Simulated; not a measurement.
## CH₃OTe (charge −1): single-point calculation

CH₃OTe, charge −1, computed with RKS r2SCAN-D4/def2-TZVPPD.

The geometry comes from this level: PBE0-D4/def2-TZVPD.

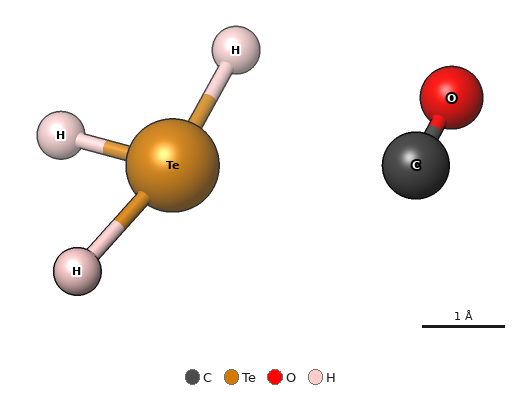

*The structure as given in the input (ball-and-stick view, seen at an oblique angle).*

Bond lengths as drawn: C–O 1.13 Å and H–Te 1.66 to 1.93 Å.

## Key numbers

| quantity | value |
| --- | --- |
| outcome | converged |
| total energy | −10427.1490 eV |
| mean-field energy | −10427.1195 eV |
| dispersion energy | −0.0295 eV |
| SCF solution under orbital rotations | stable |
| hardware | 2 threads of Arm Neoverse V1, 23 GiB of memory available, shared host |
| wall time | 4.7 s (CPU time 8.8 s) |
| peak memory | 0.2 GiB |

## Input
```yaml
crystal:
  periodic: [false, false, false]
  atoms:
    - {symbol: C, position_ang: [0.626541, -1.176574, 1.922740]}
    - {symbol: Te, position_ang: [-0.630889, 0.515482, -0.461042]}
    - {symbol: O, position_ang: [1.666018, -1.335780, 1.509790]}
    - {symbol: H, position_ang: [-0.827944, 1.331063, -1.893609]}
    - {symbol: H, position_ang: [1.150629, 0.224443, -1.137266]}
    - {symbol: H, position_ang: [-2.459433, 1.038445, -0.199323]}
basis:
  gaussian: {orbitals: "def2-TZVPPD.json"}
total_charge: -1
hamiltonian: {xc: r2scan, dispersion: d4}
```

Launch command:
```bash
dft run in.yaml --threads 2 --pin off --events-out ev --progress --plain --max-ram 4352MiB
```

## Log
```
Functional definition: r2SCAN
  name "r2SCAN"
  cite "Furness, Kaplan, Ning, Perdew & Sun, J. Phys. Chem. Lett. 11, 8208 (2020) doi:10.1021/acs.jpclett.0c02405"
  cite "Furness, Kaplan, Ning, Perdew & Sun, J. Phys. Chem. Lett. 11, 9248 (2020) doi:10.1021/acs.jpclett.0c03077"
  parent r2scan
  parameter k0 = 0.174
  parameter k1 = 0.065
  parameter a1 = 4.9479
  exchange = r2scan_x(k0 = k0, k1 = k1, a1 = a1)
  correlation = r2scan_c
984 factors; their error is unknown
mean field evaluation 1: about -10425.4540 eV, gradient 2.1e1 eV
mean field evaluation 2: about -10405.4731 eV, gradient 6.8e1 eV
mean field evaluation 4: about -10426.9831 eV, gradient 6.9e0 eV
mean field evaluation 8: about -10427.1282 eV, gradient 2.3e-1 eV
mean field evaluation 16: about -10427.1195 eV, gradient 7.4e-4 eV
mean field -10427.11948831 eV, -383.1895734401 hartree, gradient 9.7e-6 eV, S^2 0.000000; 0 other end points of the search recorded, 0 dependent functions left out
reference -10427.11951613 eV, -383.1895744622 hartree; 21, 21 occupied and 166, 166 virtual orbitals, 984 factors
Total energy: -10427.14899138 eV, -383.1906576579 hartree
```
